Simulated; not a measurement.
# C₂H₃BOS: one molecule under many settings, part 2 of 2

Gaussian basis; the settings change from run to run. The steps go on from the part before.

## Step 7: r2SCANh/pcseg-2

Options: charge -1, multiplicity 2, atoms shaken by 0.08 Å.

in.yaml

```yaml
crystal:
  periodic: [false, false, false]
  atoms:
    - {symbol: B, position_ang: [0.483621, 0.978152, 0.545239]}
    - {symbol: C, position_ang: [-0.176212, -0.242022, 0.324930]}
    - {symbol: O, position_ang: [-0.028731, -0.376630, 1.394133]}
    - {symbol: C, position_ang: [-0.742998, -0.976489, -0.902675]}
    - {symbol: S, position_ang: [0.119402, -2.314734, -1.372774]}
    - {symbol: H, position_ang: [1.778843, 1.158462, 0.721301]}
    - {symbol: H, position_ang: [-0.163555, 1.970953, 0.940819]}
    - {symbol: H, position_ang: [-1.667460, -0.690718, -1.492507]}
basis:
  gaussian: {orbitals: pcseg-2}
total_charge: -1
magnetization: {spin_polarized: true, initial_magnetization: 1}
hamiltonian: {xc: {name: r2SCANh}}
```

Launch:

```
dft run in.yaml --threads 2 --pin off --events-out ev --progress --plain --max-ram 4352MiB
```

Output, shortened:

```text
Functional definition: r2SCANh
  name "r2SCANh"
  cite "Bursch, Neugebauer, Ehlert & Grimme, J. Chem. Phys. 156, 134105 (2022) doi:10.1063/5.0086040"
  cite "Furness, Kaplan, Ning, Perdew & Sun, J. Phys. Chem. Lett. 11, 8208 (2020) doi:10.1021/acs.jpclett.0c02405"
  cite "Furness, Kaplan, Ning, Perdew & Sun, J. Phys. Chem. Lett. 11, 9248 (2020) doi:10.1021/acs.jpclett.0c03077"
  parent r2scan
[...]
1058 factors; their error is unknown
[...]
mean field -15677.00867918 eV, -576.1194427016 hartree, gradient 8.4e-5 eV, S^2 0.758812; 0 other end points of the search recorded, 0 dependent functions left out
reference -15677.00869611 eV, -576.1194433240 hartree; 23, 22 occupied and 173, 174 virtual orbitals, 1058 factors
Total energy: -15677.00869611 eV, -576.1194433240 hartree
```

Run time: 8.5 s. Hardware: 2 threads of AMD EPYC 7B13, shared host; peak memory 0.57 GiB.

⟨S²⟩ 0.759.

## Step 8: wB97M-V/6-31G*

Set apart from the defaults: atoms shaken by 0.08 Å, high accuracy.

in.yaml

```yaml
crystal:
  periodic: [false, false, false]
  atoms:
    - {symbol: B, position_ang: [0.598310, 1.221767, 0.798584]}
    - {symbol: C, position_ang: [0.104644, -0.141495, 0.249205]}
    - {symbol: O, position_ang: [-0.046900, -0.307090, 1.359677]}
    - {symbol: C, position_ang: [-0.538091, -1.026111, -0.868578]}
    - {symbol: S, position_ang: [-0.051198, -2.290249, -1.371166]}
    - {symbol: H, position_ang: [1.868055, 1.072799, 0.481447]}
    - {symbol: H, position_ang: [-0.102513, 2.173448, 1.009664]}
    - {symbol: H, position_ang: [-1.471384, -0.582522, -1.415208]}
basis:
  gaussian: {orbitals: "6-31G*"}
hamiltonian: {xc: {name: wB97M-V}}
accuracy: high
output: {forces: true}
```

Launched as before.

Output, shortened:

```text
Functional definition: wB97M-V
  name "wB97M-V"
  cite "Mardirossian & Head-Gordon, J. Chem. Phys. 144, 214110 (2016) doi:10.1063/1.4952647"
  cite "Becke, J. Chem. Phys. 107, 8554 (1997) doi:10.1063/1.475007"
  cite "Vydrov & Van Voorhis, J. Chem. Phys. 133, 244103 (2010) doi:10.1063/1.3521275"
  # Of w^i u^j: cxij and so on, Table III.
[...]
  gx(w, u) = 1 - cx + cx01*u + cx10*w
  gss(w, u) = css00 + css04*u^4 + css10*w + css20*w^2 + css43*w^4*u^3
  gos(w, u) = cos00 + cos10*w + (cos20 + cos21*u)*w^2 + (cos60 + cos61*u)*w^6
[...]
      + integral(e_c_pw_mod_opposite_spin*gos(b97_w_opposite, b97_u_opposite)) + vv10(b, c)
1880 factors; integrals over basis functions are off by at most 3.6e-9 eV
342 factors; integrals over basis functions are off by at most 1.3e-9 eV
[...]
mean field -15674.09983548 eV, -576.0125446676 hartree, gradient 4.8e-8 eV, S^2 0.000000; 0 other end points of the search recorded, 0 dependent functions left out
[...]
reference -15674.09983896 eV, -576.0125447952 hartree; 22, 22 occupied and 63, 63 virtual orbitals, 1880 factors
Total energy: -15674.09983896 eV, -576.0125447952 hartree
Atom 0 at     0.598310     1.221767     0.798584 Å, force     2.559243    -0.843449    -2.052758 eV/Å
Atom 1 at     0.104644    -0.141495     0.249205 Å, force    -1.930150     2.256495   -11.959488 eV/Å
Atom 2 at    -0.046900    -0.307090     1.359677 Å, force    -0.491487    -2.154148    11.398100 eV/Å
Atom 3 at    -0.538091    -1.026111    -0.868578 Å, force    -4.407729    10.169008     3.055713 eV/Å
Atom 4 at    -0.051198    -2.290249    -1.371166 Å, force     4.208302   -10.096541    -3.600111 eV/Å
Atom 5 at     1.868055     1.072799     0.481447 Å, force    -1.617345     0.922714     1.638075 eV/Å
Atom 6 at    -0.102513     2.173448     1.009664 Å, force     0.240571    -0.430829     0.023637 eV/Å
Atom 7 at    -1.471384    -0.582522    -1.415208 Å, force     1.438596     0.176749     1.496832 eV/Å
Dipole moment:    -0.251716     0.000834    -0.205061 e Å
```

It took 28 s on 2 threads of AMD EPYC 7B13, shared host; peak memory 0.55 GiB.

Largest force 12.323 eV/Å, dipole 1.56 D.

## Step 9: B2GP-PLYP/def2-SVP

This run has atoms shaken by 0.08 Å, the search for lower states set to off.

in.yaml

```yaml
crystal:
  periodic: [false, false, false]
  atoms:
    - {symbol: B, position_ang: [0.682036, 0.948697, 0.730381]}
    - {symbol: C, position_ang: [-0.165983, -0.075795, 0.246815]}
    - {symbol: O, position_ang: [-0.061520, -0.384814, 1.351234]}
    - {symbol: C, position_ang: [-0.633778, -0.953043, -0.809060]}
    - {symbol: S, position_ang: [-0.001247, -2.448068, -1.363347]}
    - {symbol: H, position_ang: [1.751920, 1.258411, 0.517353]}
    - {symbol: H, position_ang: [-0.065412, 1.972889, 0.994312]}
    - {symbol: H, position_ang: [-1.532840, -0.605101, -1.446708]}
basis:
  gaussian: {orbitals: def2-SVP}
hamiltonian: {xc: {name: B2GP-PLYP}}
scf: {lower_state_search: off}
output: {forces: true}
```

Launched as before.

Output, shortened:

```text
Functional definition: B2GP-PLYP
  name "B2GP-PLYP"
  cite "Karton, Tarnopolsky, Lamère, Schatz & Martin, J. Phys. Chem. A 112, 12868 (2008) doi:10.1021/jp801805p"
  cite "Becke, Phys. Rev. A 38, 3098 (1988) doi:10.1103/PhysRevA.38.3098"
  cite "Lee, Yang & Parr, Phys. Rev. B 37, 785 (1988) doi:10.1103/PhysRevB.37.785"
[...]
877 factors; integrals over basis functions are off by at most 1.2e-3 eV
[...]
mean field -15651.74018322 eV, -575.1908426028 hartree, gradient 3.4e-6 eV, S^2 0.000000; 0 other end points of the search recorded, 0 dependent functions left out; unrestricted orbitals would lower it
9 core orbitals not correlated: weight in the atoms' cores, before any rotation towards them, 1.000 or more for the frozen orbitals, at most 0.000 for the correlated occupied ones
reference -15651.74029135 eV, -575.1908465765 hartree; 13, 13 occupied and 67, 67 virtual orbitals, 877 factors
[...]
Total energy: -15659.27933204 eV, -575.4679012118 hartree
Atom 0 at     0.682036     0.948697     0.730381 Å, force    -1.600202     5.931302     1.117825 eV/Å
Atom 1 at    -0.165983    -0.075795     0.246815 Å, force    -1.333438    -1.971815    -9.983078 eV/Å
Atom 2 at    -0.061520    -0.384814     1.351234 Å, force     0.981343    -2.492098     9.492127 eV/Å
Atom 3 at    -0.633778    -0.953043    -0.809060 Å, force    -1.743689    -2.345076    -3.424913 eV/Å
Atom 4 at    -0.001247    -2.448068    -1.363347 Å, force    -0.653820     2.748200     1.510846 eV/Å
Atom 5 at     1.751920     1.258411     0.517353 Å, force     2.081369    -0.607667     0.010155 eV/Å
Atom 6 at    -0.065412     1.972889     0.994312 Å, force     0.949766    -1.170174     0.122128 eV/Å
Atom 7 at    -1.532840    -0.605101    -1.446708 Å, force     1.318672    -0.092673     1.154910 eV/Å
Dipole moment:    -0.269306    -0.096319    -0.247445 e Å
Checks for a lower state left out: starts, cluster_reference, orbital_swaps, neighbouring_geometries, increment
```

Run time: 4 s. Hardware: 2 threads of AMD EPYC 7B13, shared host.

Largest force 10.263 eV/Å, dipole 1.82 D.

## Step 10: CCSD/def2-SVP

Set apart from the defaults: unrestricted orbitals, a point charge of 0.50 e beside it, 2 DIIS vectors.

in.yaml

```yaml
crystal:
  periodic: [false, false, false]
  atoms:
    - {symbol: B, position_ang: [0.577566, 1.137071, 0.650393]}
    - {symbol: C, position_ang: [-0.099633, -0.128193, 0.107508]}
    - {symbol: O, position_ang: [0.021939, -0.342011, 1.322542]}
    - {symbol: C, position_ang: [-0.645365, -0.996541, -0.915927]}
    - {symbol: S, position_ang: [0.093053, -2.366097, -1.317234]}
    - {symbol: H, position_ang: [1.767363, 1.180402, 0.603454]}
    - {symbol: H, position_ang: [-0.117613, 2.057414, 0.953663]}
    - {symbol: H, position_ang: [-1.505208, -0.598944, -1.460199]}
basis:
  gaussian: {orbitals: def2-SVP, point_charges: [{charge: 0.50, position_ang: [5.561, -0.824, 0.762]}]}
magnetization: {spin_polarized: true, initial_magnetization: 0}
hamiltonian: {xc: {name: HF}}
correlation: {method: ccsd, diis_vectors: 2}
```

The command is unchanged.

Output, shortened:

```text
Functional definition: HF
  name "HF"
  cite "Fock, Z. Phys. 61, 126 (1930) doi:10.1007/BF01340294"
  parent pbe
[...]
876 factors; integrals over basis functions are off by at most 1.3e-3 eV
[...]
mean field -15625.13300882 eV, -574.2130469784 hartree, gradient 3.7e-6 eV, S^2 0.317952; 5 other end points of the search recorded, 0 dependent functions left out
determinant -15625.13300882 eV, -574.2130469784 hartree, with singles and doubles -15643.83538100 eV, -574.9003464793 hartree
determinant -15623.99311070 eV, -574.1711564954 hartree, with singles and doubles -15641.95211788 eV, -574.8311378361 hartree
determinant -15625.04569271 eV, -574.2098381708 hartree, with singles and doubles -15643.87537630 eV, -574.9018162795 hartree
determinant -15625.13300882 eV, -574.2130469784 hartree, with singles and doubles -15643.85319721 eV, -574.9010012129 hartree
determinant -15625.04569271 eV, -574.2098381708 hartree, with singles and doubles -15643.87549722 eV, -574.9018207231 hartree
9 core orbitals not correlated: weight in the atoms' cores, before any rotation towards them, 1.000 or more for the frozen orbitals, at most 0.000 for the correlated occupied ones
reference -15625.04569271 eV, -574.2098381708 hartree; 13, 13 occupied and 67, 67 virtual orbitals, 876 factors
second order -17.82522249 eV of doubles, -0.00000000 eV of singles
cycle   1  -18.82979943 eV  change    5.1e-6 eV  update   3.6e-6
Total energy: -15643.87549214 eV, -574.9018205364 hartree
```

Run time: 31 s. Hardware: 2 threads of AMD EPYC 7B13, shared host; peak memory 0.65 GiB.

⟨S²⟩ 0.000, T1 0.020.

## Step 11: All runs side by side

```csv
level,charge,multiplicity,geometry,functions,energy (eV),time
B2GP-PLYP/def2-TZVPP,0,3,relaxed,208,-15670.206,28 s
HF/def2-mTZVPP,0,1,scaled,123,-15632.012,0.6 s
r2SCAN0/pcseg-2,0,3,relaxed,196,-15675.738,23 s
PBE/def2-TZVP,0,1,relaxed,179,-15670.976,11 s
r2SCAN50/aug-cc-pVDZ,0,1,shaken,146,-15671.660,4.5 s
r2SCANh/pcseg-2,-1,2,shaken,196,-15677.009,8.5 s
wB97M-V/6-31G*,0,1,shaken,85,-15674.100,28 s
B2GP-PLYP/def2-SVP,0,1,shaken,89,-15659.279,4 s
CCSD/def2-SVP,0,1,"relaxed, point charge",89,-15643.875,31 s
```

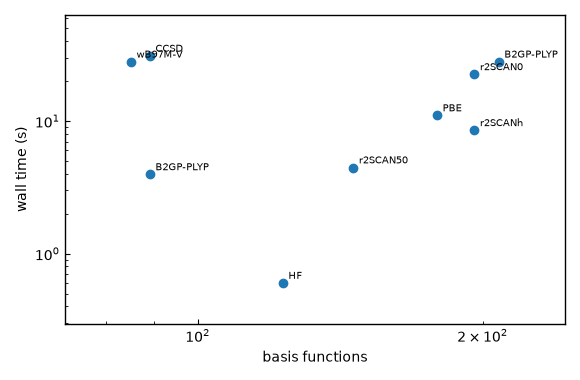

Wall time against the number of basis functions (shared host).

## Step 12: Results

What follows sums up all 2 parts.

| quantity | value |
| --- | --- |
| runs | 9 |
| quickest | HF/def2-mTZVPP, 0.6 s |
| slowest | CCSD/def2-SVP, 31 s |

What this shows: The runs differ in state or geometry as well as level, so their energies can't be set against each other. CCSD/def2-SVP took 52 times as long as HF/def2-mTZVPP. The jobs differ in tasks and options as well as level. At the PBE0-D4/def2-TZVP geometry and in the same state, runs without warnings or point charges leave forces up to 1.29 eV/Å (PBE/def2-TZVP), against 12.3 eV/Å where the atoms were moved.
